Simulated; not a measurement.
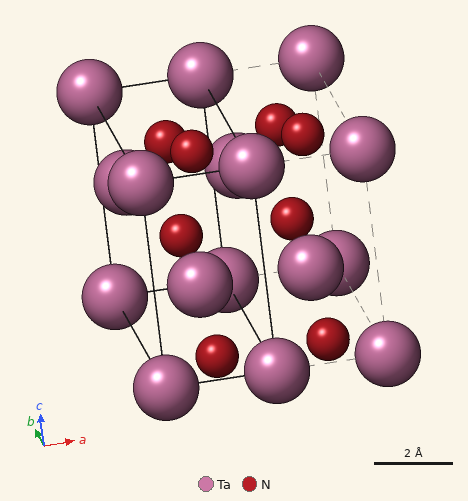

Drawn in the spheres-only manner and seen from a general direction. The picture spans 2×1×1 cells, one unit cell being drawn with solid lines. Cell: a = 2.973 Å, b = 5.315 Å, c = 5.345 Å, α = 60.53°, β = 88.10°, γ = 89.49°.

In words:

- The structure is one of TaN.
- The atoms as placed leave only P1.
- Content of the cell: 3 Ta, 3 N (Z = 3).

The initial geometry was a structure as deposited in the Crystallography Open Database. The cell was then strained or its atoms displaced on purpose. A calculation with the program used it as input.

At this level of theory the run's own cell isn't at rest (stretched, at -7 GPa and forces up to 5.0 eV/Å), so its distances can differ from those at equilibrium, the more so the softer the solid.

Timing: the r2SCAN single point behind this (6 atoms in its input) took 50 s (wall time) on 2 threads of Arm Neoverse V2, with a peak memory of 0.81 GiB. The host was shared with other jobs. The program was a development build.
